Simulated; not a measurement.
# SrO: band gap under strain

SrO (space group Fm3̄m, No. 225), with a = 5.160 Å. The crystal was stretched or squeezed along [110] and left free in the directions perpendicular to that; bands by the unnamed code with r²SCAN. The gap is that between the band edges, searched over the whole zone.

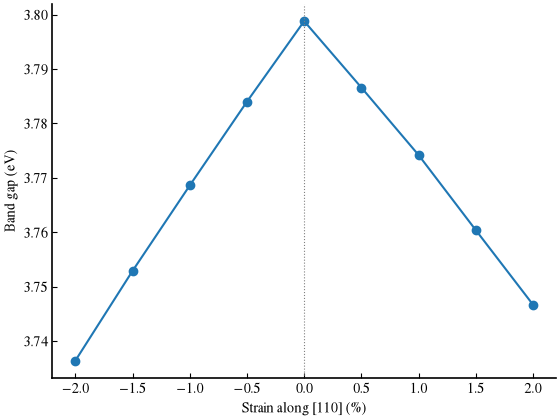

Strain of either sign narrows the gap from its 3.80 eV at rest: compression by 30 meV per percent, stretching by 24 meV per percent, taken from the steps next to rest. Such a kink is the mark of degenerate band edges: strain makes directions of the cubic crystal unequal, the levels or valleys part, and the one that moves into the gap sets it. Gaps from r²SCAN tend to fall short of measured ones.

Values given without a source come from calculations.

Measured cost of this study's runs, whether or not they are used above (unnamed code, r2SCAN, SrO, 2 atoms, k-mesh 6×6×6, cutoff 600 eV), all on 4 threads of AMD EPYC 7R43 (Zen 3), shared host:

| run | dense mesh | runs | wall time |
| --- | --- | --- | --- |
| SCF | – | 16 | 1.3 to 7.4 s each |
| cell relaxation | – | 2 | 4.1 to 4.2 s each |
| SCF, dense-mesh levels and bands, from a saved state | 14×14×14 | 1 | 2.8 s |
| SCF and states at listed k-points, from a saved state | – | 9 | 4.1 to 6.1 s each |
| SCF, dense-mesh levels and bands, from a saved state | 8×8×8 | 8 | 3.3 to 4.2 s each |

Each time is that of one step. Some steps read the files of earlier runs, which need not all be listed here.
